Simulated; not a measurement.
# Refractive index and extinction of CdTe

CdTe in the cubic space group F4̄3m; a = 6.410 Å. The run used PBE, for independent particles, on a mesh of 8 × 8 × 8 k-points, with Gaussian lines of 0.17 eV full width. The curves follow from the dielectric function.

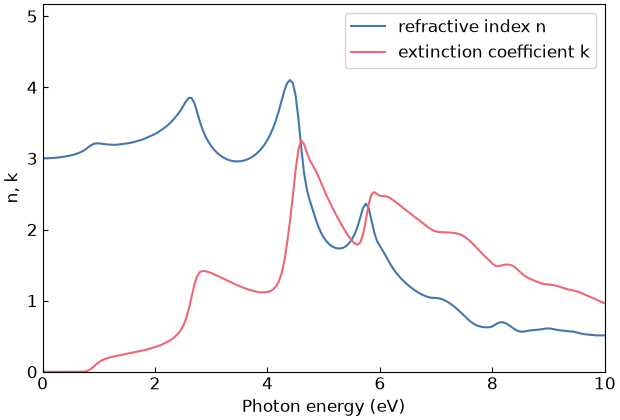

k, which sets how fast the wave dies away, is largest at 4.6 eV (3.25). Past its maximum n falls steeply while k is large: the anomalous dispersion of a strong absorption band.

Weak waves in the curves can still stem from the k-mesh. The attraction between electron and hole is left out; it would move strength to lower energies. Local fields are left out too. PBE as a rule gives too small a gap, while the missing spin–orbit coupling, sizeable for Te, as a rule widens it.

Unless a measurement is named, the values are calculated.

Run time: 13 s on 4 threads of AMD EPYC 7R43 (Zen 3), shared host (SCF and optical response, PBE, CdTe, 2 atoms, k-mesh 6×6×6, cutoff 420 eV, dense mesh 8×8×8).
